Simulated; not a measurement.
## BiP (model structure) sheet: optical absorption

Aim: how much light one layer of BiP (model structure) absorbs, and at which energies. The cell was made here by substitution or stacking, whether or not such a phase is known.

Main program and level: unnamed code; DFT, PBE, plane-wave PAW, default files, scalar-relativistic, independent-particle optical response without local fields.

## 1. Set-up

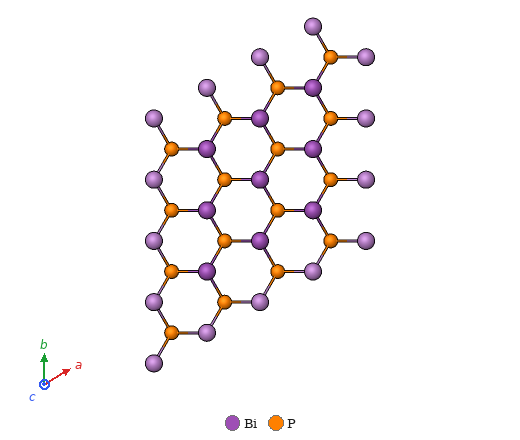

The starting structure, seen from above (bismuth purple, phosphorus orange). 3×3×1 cells are drawn. Some periodic images of atoms are drawn too.

The cell holds 2 atoms: 1 Bi and 1 P. Its edges and angles: a = 4.111 Å, b = 4.111 Å, c = 26.508 Å, α = 90.0°, β = 90.0°, γ = 60.0°. All As replaced by Bi in a single layer of AsP. Vacuum lies along c. The height across the vacuum is the one that the program set for its solve, not the one typed.

## 2. Relaxation

Spectra hang on bond lengths, so the cell is first brought to its minimum.

This step: DFT, PBE, plane-wave PAW, default files, scalar-relativistic, relaxation.

Input file input.yaml:

```yaml
crystal:
  lattice:
    - [4.11086355, 0.0, 0.0]
    - [2.05543178, 3.56011227, 0.0]
    - [0.0, 0.0, 17.21363121]
  atoms:
    - { symbol: Bi, position: [0.66666667, 0.66666667, 0.53932318] }
    - { symbol: P, position: [0.0, 0.0, 0.46067682] }
  periodic: [true, true, false]
kpoints:
  mp_grid: { grid: [8, 8, 1] }
scf:
  occupations: { method: fermi_dirac, width: 0.05 }
hamiltonian:
  xc: pbe
  pseudopotentials: { kind: paw }
output:
  forces: true
  stress: true
relax:
  f_tol: 0.02
  max_steps: 50
  cell: {}
```

Run with:

```sh
$ dft run input.yaml --threads 4 --pin off --max-ram 8192MiB --backend cpu --events-out ev --progress --plain --runs-dir out
```

Numbers of over 12 decimals in the logs are rounded to 6 here.

Log:

```text
Warning: crystal.periodic: the lattice vector that does not repeat stood 0.000° off the slab's normal, 17.214 Å along it as the deck builds it. The run solves the slab on a vector along the normal, 26.508 Å long, with every atom where it was (on the deck's vector they left 15.86 Å outside them, and the widest stretch free of ions among them is 1.35 Å). A fractional position that the run reports is one of the run's ce [...]
crystal.periodic: the lattice vector that does not repeat stood 0.000° off the slab's normal, 17.214 Å along it as the deck builds it. The run solves the slab on a vector along the normal, 26.508 Å long, with every atom where it was (on the deck's vector they left 15.86 Å outside them, and the widest stretch free of ions among them is 1.35 Å). A fractional position that the run reports is one of the run's cell, which [...]
Engine: dft, x86_64-unknown-linux-gnu
Pseudopotentials: kind: paw
Pseudopotential: Bi, paw, valence charge 15, recommended cutoff 420 eV (normal), Bi.paw
Pseudopotential: P, paw, valence charge 5, recommended cutoff 420 eV (normal), P.paw
Functional definition: PBE
  parameter kappa = 0.804
  parameter beta = 0.066725
  exchange = pbe_x(kappa = kappa, mu = beta*pi^2/3)
  correlation = pbe_c(beta = beta)
Crystal: 2 atoms, lattice volume = 387.942 Å³
Basis set: ecut = 420 eV, 7541 PW (Γ), exchange–correlation on 60×60×360 points (8 copies of the dense FFT grid, shifted against one another)
Bands: 14, of which v1, the nominal top of the filled ones, is band 10 counted from 1 (9 counted from 0)
Symmetry: 6 space group operations
Space group: P3m1 (ITA 156), of the structure as read, at distance tolerance 7.3e-5 Å
k-points: 10 of 64 (time reversal used)
Non-local potential: Bi, projectors of the file, l = 0: 2, l = 1: 2, l = 2: 2, l = 3: 2
Non-local potential: P, projectors of the file, l = 0: 2, l = 1: 2, l = 2: 2
PAW form: soft (Blöchl's): semilocal exchange-correlation on the pseudo side does not see the compensation charge
PAW one-centre angular grid: Bi, 590 points (default); XC on 64 Gauss nodes
PAW one-centre angular grid: P, 110 points (default); XC on 64 Gauss nodes
Initial density: superposition of atomic densities (neutral atoms: chi_scale 0, normalization atom), corrected by the library's trained network
Initial wavefunctions: pseudopotential atomic-orbital guess
Functional: x = pbe(κ = 0.804, μ = 0.219515), c = pbe(β = 0.066725)
SCF iter   1: F=—  HF=-13151.638397 eV  |F-HF|=—  |Δ(HF+E_count)|=         —  Δρ=1.16e-3  dr2=1.04e-2  ethr=1.77e-3  ⟨swp⟩=11.6  Hψ=1317  notcnv=0
preconditioner: auto → none  [insulator: Δε(μ)=0.442 eV  Ē_g=8.360 eV  σ=0.050 eV  W_gap=0.96  n_scr=14 (ndim 8)  ℏωp=6.0 eV  f_vac=0.776  D(μ)=0.04/eV (n_scr^D=0)  ε∞_Penn≈1.5]
SCF iter   2: F=—  HF=-13151.639406 eV  |F-HF|=—  |Δ(HF+E_count)|=   1.01e-3  Δρ=6.16e-4  dr2=8.35e-3  ethr=5.19e-5  ⟨swp⟩=2.9  Hψ=402  notcnv=0
SCF iter   3: F=—  HF=-13151.640337 eV  |F-HF|=—  |Δ(HF+E_count)|=   9.31e-4  Δρ=6.71e-4  dr2=1.47e-2  ethr=4.17e-5  ⟨swp⟩=3.3  Hψ=269  notcnv=0
SCF iter   4: F=—  HF=-13151.639016 eV  |F-HF|=—  |Δ(HF+E_count)|=   1.32e-3  Δρ=2.05e-4  dr2=5.51e-4  ethr=4.17e-5  ⟨swp⟩=1.9  Hψ=162  notcnv=0
SCF iter   5: F=—  HF=-13151.639601 eV  |F-HF|=—  |Δ(HF+E_count)|=   5.85e-4  Δρ=6.78e-5  dr2=2.06e-5  ethr=2.76e-6  ⟨swp⟩=3.5  Hψ=287  notcnv=0
SCF iter   6: F=—  HF=-13151.639633 eV  |F-HF|=—  |Δ(HF+E_count)|=   3.20e-5  Δρ=2.73e-5  dr2=3.26e-6  ethr=1.03e-7  ⟨swp⟩=3.2  Hψ=282  notcnv=0
SCF iter   7: F=—  HF=-13151.639639 eV  |F-HF|=—  |Δ(HF+E_count)|=   5.40e-6  Δρ=9.59e-6  dr2=6.57e-7  ethr=1.63e-8  ⟨swp⟩=2.6  Hψ=271  notcnv=0
SCF iter   8: F=-13151.639638 eV  HF=-13151.639638 eV  |F-HF|=3.98e-8  |Δ(HF+E_count)|=   1.38e-7  Δρ=2.62e-6  dr2=5.57e-8  ethr=5.00e-10  ⟨swp⟩=5.1  Hψ=751  notcnv=0
SCF 1 converged in 8 iterations: F = -13151.639638 eV  dr2 = 5.57e-8
  greatest PAW one-centre occupation: 0.988 electrons in one spin orbital (limit 2), on the Bi atom at site 0 (counted from 0), in its partial waves of l = 2
relax step   1: F+E_penalty+E_count = -13151.63963834 eV  Δ(F+E_penalty+E_count) = +0.000e0 eV  max|allowed force component| = 3.283e-1 eV/Å  Δτ_max = 0.0000 Å  P = -1.937 N/m  Ω = 387.942 Å³  fix = [c, alpha, beta]  reactions: c +0.000 N/m  (8 SCF iters, dr2 threshold 1.00e-7 eV, accepted)
Crystal: 2 atoms, lattice volume = 359.458 Å³
Basis set: ecut = 420 eV, 7097 PW (Γ), exchange–correlation on 60×60×360 points (8 copies of the dense FFT grid, shifted against one another)
Initial density: handed on by an earlier stage of this run
Initial wavefunctions: those handed on with the density
iter 1 solved again at ethr=2.70e-4 eV; its pass at ethr=3.10e-3 eV (dr2=5.39e-2 eV) is discarded
SCF iter   1: F=—  HF=-13151.671650 eV  |F-HF|=—  |Δ(HF+E_count)|=         —  Δρ=3.03e-3  dr2=5.44e-2  ethr=2.70e-4  ⟨swp⟩=2.2  Hψ=1512  notcnv=0
preconditioner: auto → none  [insulator: Δε(μ)=1.260 eV  Ē_g=8.241 eV  σ=0.050 eV  W_gap=1.00  n_scr=14 (ndim 8)  ℏωp=6.2 eV  f_vac=0.766  D(μ)=0.00/eV (n_scr^D=0)  ε∞_Penn≈1.6]
SCF iter   2: F=—  HF=-13151.654451 eV  |F-HF|=—  |Δ(HF+E_count)|=   1.72e-2  Δρ=1.37e-3  dr2=5.16e-3  ethr=2.70e-4  ⟨swp⟩=3.9  Hψ=323  notcnv=0
SCF iter   3: F=—  HF=-13151.653929 eV  |F-HF|=—  |Δ(HF+E_count)|=   5.22e-4  Δρ=6.82e-4  dr2=5.24e-3  ethr=2.58e-5  ⟨swp⟩=3.2  Hψ=291  notcnv=0
SCF iter   4: F=—  HF=-13151.656896 eV  |F-HF|=—  |Δ(HF+E_count)|=   2.97e-3  Δρ=9.55e-4  dr2=3.57e-2  ethr=2.58e-5  ⟨swp⟩=3.8  Hψ=284  notcnv=0  recentre
SCF iter   5: F=—  HF=-13151.653478 eV  |F-HF|=—  |Δ(HF+E_count)|=   3.42e-3  Δρ=1.64e-4  dr2=5.64e-5  ethr=2.58e-5  ⟨swp⟩=3.7  Hψ=277  notcnv=0
SCF iter   6: F=—  HF=-13151.653491 eV  |F-HF|=—  |Δ(HF+E_count)|=   1.32e-5  Δρ=1.70e-5  dr2=8.88e-7  ethr=2.82e-7  ⟨swp⟩=3.4  Hψ=282  notcnv=0
SCF iter   7: F=-13151.653492 eV  HF=-13151.653492 eV  |F-HF|=7.19e-9  |Δ(HF+E_count)|=   2.98e-7  Δρ=5.38e-6  dr2=4.88e-8  ethr=1.00e-9  ⟨swp⟩=7.7  Hψ=724  notcnv=0
SCF 2 converged in 7 iterations: F = -13151.653492 eV  dr2 = 4.88e-8
relax step   2: F+E_penalty+E_count = -13151.65349177 eV  Δ(F+E_penalty+E_count) = -1.385e-2 eV  max|allowed force component| = 1.308e0 eV/Å  Δτ_max = 0.1221 Å  P = -1.770 N/m  Ω = 359.458 Å³  energy of the carried Pulay correction = +7.045e-4 eV  fix = [c, alpha, beta]  reactions: c -0.000 N/m  (7 SCF iters, dr2 threshold 2.00e-7 eV, accepted)
Crystal: 2 atoms, lattice volume = 362.671 Å³
Basis set: ecut = 420 eV, 7145 PW (Γ), exchange–correlation on 60×60×360 points (8 copies of the dense FFT grid, shifted against one another)
iter 1 solved again at ethr=7.95e-5 eV; its pass at ethr=3.10e-3 eV (dr2=1.59e-2 eV) is discarded
SCF iter   1: F=—  HF=-13151.746981 eV  |F-HF|=—  |Δ(HF+E_count)|=         —  Δρ=1.62e-3  dr2=1.54e-2  ethr=7.95e-5  ⟨swp⟩=2.2  Hψ=1350  notcnv=0
preconditioner: auto → none  [insulator: Δε(μ)=1.291 eV  Ē_g=8.395 eV  σ=0.050 eV  W_gap=1.00  n_scr=14 (ndim 8)  ℏωp=6.2 eV  f_vac=0.774  D(μ)=0.00/eV (n_scr^D=0)  ε∞_Penn≈1.5]
SCF iter   2: F=—  HF=-13151.742027 eV  |F-HF|=—  |Δ(HF+E_count)|=   4.95e-3  Δρ=7.03e-4  dr2=2.43e-3  ethr=7.69e-5  ⟨swp⟩=3.4  Hψ=307  notcnv=0
SCF iter   3: F=—  HF=-13151.743388 eV  |F-HF|=—  |Δ(HF+E_count)|=   1.36e-3  Δρ=7.27e-4  dr2=1.65e-2  ethr=1.22e-5  ⟨swp⟩=3.6  Hψ=280  notcnv=0  recentre
SCF iter   4: F=—  HF=-13151.741687 eV  |F-HF|=—  |Δ(HF+E_count)|=   1.70e-3  Δρ=3.11e-4  dr2=6.64e-4  ethr=1.22e-5  ⟨swp⟩=2.7  Hψ=232  notcnv=0
SCF iter   5: F=—  HF=-13151.741634 eV  |F-HF|=—  |Δ(HF+E_count)|=   5.30e-5  Δρ=7.21e-5  dr2=9.39e-6  ethr=3.32e-6  ⟨swp⟩=2.3  Hψ=200  notcnv=0
SCF iter   6: F=—  HF=-13151.741652 eV  |F-HF|=—  |Δ(HF+E_count)|=   1.83e-5  Δρ=1.40e-5  dr2=7.24e-7  ethr=4.70e-8  ⟨swp⟩=3.1  Hψ=273  notcnv=0
SCF iter   7: F=-13151.741652 eV  HF=-13151.741652 eV  |F-HF|=7.97e-9  |Δ(HF+E_count)|=   2.80e-8  Δρ=4.01e-6  dr2=4.07e-8  ethr=1.00e-9  ⟨swp⟩=7.4  Hψ=692  notcnv=0
SCF 3 converged in 7 iterations: F = -13151.741652 eV  dr2 = 4.07e-8
  greatest PAW one-centre occupation: 0.987 electrons in one spin orbital (limit 2), on the Bi atom at site 0 (counted from 0), in its partial waves of l = 2
relax step   3: F+E_penalty+E_count = -13151.74165215 eV  Δ(F+E_penalty+E_count) = -8.816e-2 eV  max|allowed force component| = 3.019e-1 eV/Å  Δτ_max = 0.0614 Å  P = -1.286 N/m  Ω = 362.671 Å³  energy of the carried Pulay correction = +6.223e-4 eV  fix = [c, alpha, beta]  reactions: c -0.000 N/m  (7 SCF iters, dr2 threshold 2.00e-7 eV, accepted)
[...]
relax step   4: F+E_penalty+E_count = -13151.76445478 eV  Δ(F+E_penalty+E_count) = -2.280e-2 eV  max|allowed force component| = 1.680e-2 eV/Å  Δτ_max = 0.0082 Å  P = -0.470 N/m  Ω = 353.050 Å³  energy of the carried Pulay correction = +8.704e-4 eV  fix = [c, alpha, beta]  reactions: c -0.000 N/m  (7 SCF iters, dr2 threshold 2.00e-7 eV, accepted)
[...]
relax step   5: F+E_penalty+E_count = -13151.76833255 eV  Δ(F+E_penalty+E_count) = -3.878e-3 eV  max|allowed force component| = 1.476e-2 eV/Å  Δτ_max = 0.0064 Å  P = -0.179 N/m  Ω = 348.189 Å³  energy of the carried Pulay correction = +9.982e-4 eV  fix = [c, alpha, beta]  reactions: c -0.000 N/m  (6 SCF iters, dr2 threshold 2.00e-7 eV, accepted)
[...]
relax step   6: F+E_penalty+E_count = -13151.76887522 eV  Δ(F+E_penalty+E_count) = -5.427e-4 eV  max|allowed force component| = 3.179e-3 eV/Å  Δτ_max = 0.0016 Å  P = -0.019 N/m  Ω = 345.999 Å³  energy of the carried Pulay correction = +1.056e-3 eV  fix = [c, alpha, beta]  reactions: c -0.000 N/m  (6 SCF iters, dr2 threshold 6.20e-8 eV, accepted)
Basis set: ecut = 420 eV, 6809 PW (Γ), exchange–correlation on 54×54×360 points (8 copies of the dense FFT grid, shifted against one another)
Initial wavefunctions: pseudopotential atomic-orbital guess (no wavefunctions were taken with the density)
iter 1 solved again at ethr=1.26e-6 eV; its pass at ethr=3.10e-3 eV (dr2=2.52e-4 eV) is discarded
SCF iter   1: F=—  HF=-13151.767925 eV  |F-HF|=—  |Δ(HF+E_count)|=         —  Δρ=5.03e-5  dr2=1.66e-6  ethr=1.26e-6  ⟨swp⟩=5.3  Hψ=1990  notcnv=0
preconditioner: auto → none  [insulator: Δε(μ)=1.448 eV  Ē_g=8.610 eV  σ=0.050 eV  W_gap=1.00  n_scr=14 (ndim 8)  ℏωp=6.3 eV  f_vac=0.772  D(μ)=0.00/eV (n_scr^D=0)  ε∞_Penn≈1.5]
SCF iter   2: F=—  HF=-13151.767950 eV  |F-HF|=—  |Δ(HF+E_count)|=   2.52e-5  Δρ=2.37e-5  dr2=4.39e-7  ethr=8.29e-9  ⟨swp⟩=3.0  Hψ=309  notcnv=0
SCF iter   3: F=—  HF=-13151.767952 eV  |F-HF|=—  |Δ(HF+E_count)|=   1.14e-6  Δρ=1.25e-5  dr2=5.75e-6  ethr=2.20e-9  ⟨swp⟩=2.9  Hψ=267  notcnv=0  recentre
SCF iter   4: F=—  HF=-13151.767951 eV  |F-HF|=—  |Δ(HF+E_count)|=   6.11e-7  Δρ=5.43e-6  dr2=7.72e-8  ethr=2.20e-9  ⟨swp⟩=3.4  Hψ=286  notcnv=0
SCF iter   5: F=—  HF=-13151.767951 eV  |F-HF|=—  |Δ(HF+E_count)|=   2.90e-8  Δρ=8.65e-7  dr2=9.10e-10  ethr=3.86e-10  ⟨swp⟩=1.9  Hψ=163  notcnv=0
SCF iter   6: F=—  HF=-13151.767951 eV  |F-HF|=—  |Δ(HF+E_count)|=   1.47e-9  Δρ=2.51e-7  dr2=2.21e-10  ethr=4.55e-12  ⟨swp⟩=3.3  Hψ=298  notcnv=0
SCF iter   7: F=—  HF=-13151.767951 eV  |F-HF|=—  |Δ(HF+E_count)|=  6.00e-11  Δρ=5.13e-8  dr2=1.72e-11  ethr=1.10e-12  ⟨swp⟩=2.6  Hψ=279  notcnv=0
SCF iter   8: F=-13151.767951 eV  HF=-13151.767951 eV  |F-HF|=7.28e-12  |Δ(HF+E_count)|=  9.09e-12  Δρ=1.36e-8  dr2=6.81e-13  ethr=1.00e-12  ⟨swp⟩=10.0  Hψ=875  notcnv=0
SCF 7 converged in 8 iterations: F = -13151.767951 eV  dr2 = 6.81e-13
relax step   7: F+E_penalty+E_count = -13151.76795105 eV  Δ(F+E_penalty+E_count) = +9.242e-4 eV  max|allowed force component| = 2.754e-3 eV/Å  Δτ_max = 0.0000 Å  P = -0.022 N/m  Ω = 345.999 Å³  fix = [c, alpha, beta]  reactions: c -0.000 N/m  stress off target by 2.17e-2 N/m on what of the cell is left free  SCF on the basis re-selected at this cell (its energy is not comparable with the rows above)  (8 SCF iters)
basis re-selected at this cell: Δ(F+E_penalty+E_count) = +9.242e-4 eV, ΔP = -0.003 N/m vs the last step (what re-selecting the basis moved, of the pressure what is left beyond the Pulay correction that the steps carried, after the strain that the cell walked since its last selection, with what the two solves' SCF thresholds leave and, on support functions, any second-order correction that the steps lacked; it is no measure of the basis error at this ecutwfc). The dense FFT grid was sized anew with the basis: this SCF ran on 27×27×180 points, the steps before it on 30×30×180, so part of this shift can come from that change (see relax.cell in the input reference). [rest of the remark cut]
SCF converged after 8 iterations
Free energy (F): -13151.767951 eV
Harris-Foulkes:  -13151.767951 eV  (|F-HF|=7.28e-12)
Internal energy: -13151.767951 eV  (E = F + TS)
E sigma→0 (E₀):  -13151.767951 eV
Entropy (-TS):   -0.000000 eV (-0.000 meV/atom)
Fermi energy:    -4.472930 eV
--- Per-component energies (eV) ---
  E_band       = -373.587879
  E_kinetic    = 369.756306
  E_local      = -17342.659651  (includes V_loc(G=0)·N_el)
  E_nonlocal   = 594.150952
  E_hartree    = 8250.834681
  E_xc         = -210.637879
  E_vxc        = -202.153161  (∫ρ·V_xc dr)
  E_paw        = -11233.101545  (= ΣΔE_a)
  E_vpaw       = -294.351251  (= ΣTr[D̂ρ^β])
  E_aug_tail   = -0.000431  (compensation charges beyond the density's cutoff)
  E_ewald      = 6419.889617
  E_smearing   = -0.000000  (= −TS)
  E_closure    = -0.000000  (closes the sum)
  Σ components = -13151.767951   (vs F -13151.767951, Δ=0.00e0)
--- Forces (eV/Å), atoms counted from 1 ---
  atom   1  Bi    -0.00000000     0.00000000    -0.00275382
  atom   2  P      0.00000000    -0.00000000     0.00275411
  max |Σ_I F_I| component: 2.82e-7 eV/Å
--- 2D stress c σ (N/m, compression-positive) ---
       -0.021740      -0.000000       0.000000
       -0.000000      -0.021740       0.000000
        0.000000       0.000000      -0.000000
  P = ½ c Tr σ = -0.0217 N/m
--- Relaxed structure (6 steps of the walk, 6 accepted, 1 SCFs on fresh bases) ---
  F+E_penalty+E_count = -13151.76795105 eV   max|allowed force component| = 2.754e-3 eV/Å   (the final SCF, on the basis selected at the relaxed cell)
  cell:  # Å, volume = 345.9991 Å³
    - [3.882282, -2.726235776086349e-9, 0]
    - [1.941141, 3.362155, 0]
    - [0, 0, 26.507579]
  atoms:
    - { symbol: Bi, position: [0.666667, 0.666667, 0.352509] }
    - { symbol: P, position: [1.079383514545138e-17, 0, 0.296877] }
```

The job ended after 6.3 s (4 threads of Intel Xeon 6975P-C (Granite Rapids), shared host; peak memory 0.63 GiB).

With the open boundary the program solves in a cell lengthened to 26.5 Å along the normal; volumes below are of that cell.

The steps of the relaxation:

```csv
step,energy less that of the first step (eV),largest force component (eV/Å),volume (Å³)
1,0.0000,0.3283,387.94
2,-0.0139,1.3076,359.46
3,-0.1020,0.3019,362.67
4,-0.1248,0.0168,353.05
5,-0.1287,0.0148,348.19
6,-0.1292,0.0032,346.00
7*,-0.1283,0.0028,346.00
```

Relaxation steps marked * repeat the geometry before them on a plane-wave basis chosen anew for their cell, so energy and pressure can jump there.

Forces are held to the 6 operations that the run works with; a distortion that breaks them can't arise in this run.

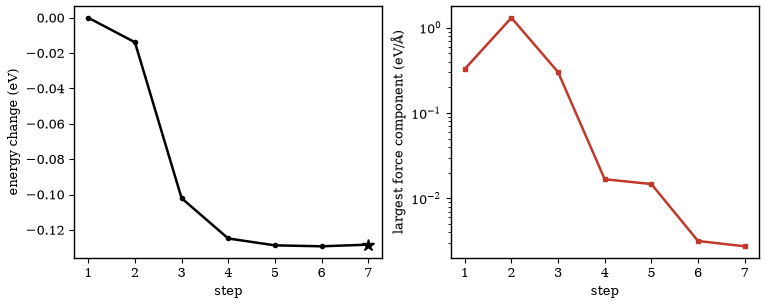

Energy and largest force along the relaxation. Stars mark steps on a basis chosen anew.

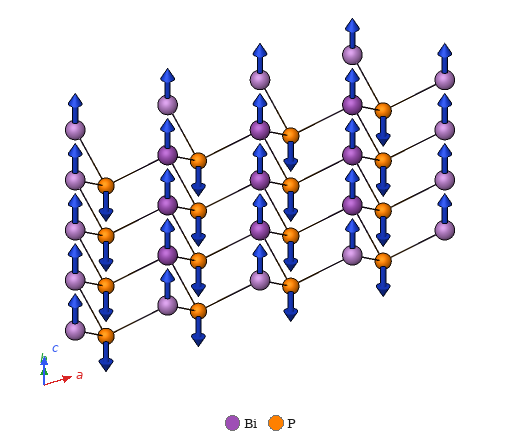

Displacements in the relaxation, exaggerated, measured against the changing cell; the longest in the cell stands for 0.06 Å. 3×3×1 cells are drawn. Some periodic images of atoms are drawn too.

```csv
cell as run,before,after,change
a (Å),4.111,3.882,-5.6 %
b (Å),4.111,3.882,-5.6 %
```

The atoms that moved most (Å, along periodic axes as changes of fractional coordinates times the final cell, across vacuum about the mean position):

```csv
atom,dx,dy,dz,length
Bi1,0.000,0.000,0.060,0.060
P2,0.000,0.000,-0.060,0.060
```

Final coordinates:

```cif
data_structure
_symmetry_space_group_name_H-M 'P 1'
_symmetry_Int_Tables_number 1
_cell_length_a 3.8823
_cell_length_b 3.8823
_cell_length_c 26.5076
_cell_angle_alpha 90.000
_cell_angle_beta 90.000
_cell_angle_gamma 60.000
_cell_volume 346.00
loop_
_atom_site_label
_atom_site_type_symbol
_atom_site_fract_x
_atom_site_fract_y
_atom_site_fract_z
_atom_site_occupancy
Bi1 Bi 0.66667 0.66667 0.35251 1
P2 P 0.00000 0.00000 0.29688 1
```

The relaxation ends with a largest force component of 0.0028 eV/Å.

[end of part 1 of 2]

[Logs are printed without paths, hosts, clocks, repeated set-up lines and the standing remarks that a program may print on its own settings, such as how far it seeks lower states.]

[Hosts, paths, dates, database ids (printed as entryN), source tags and the programs' standing remarks are cut or masked in the printed files.]
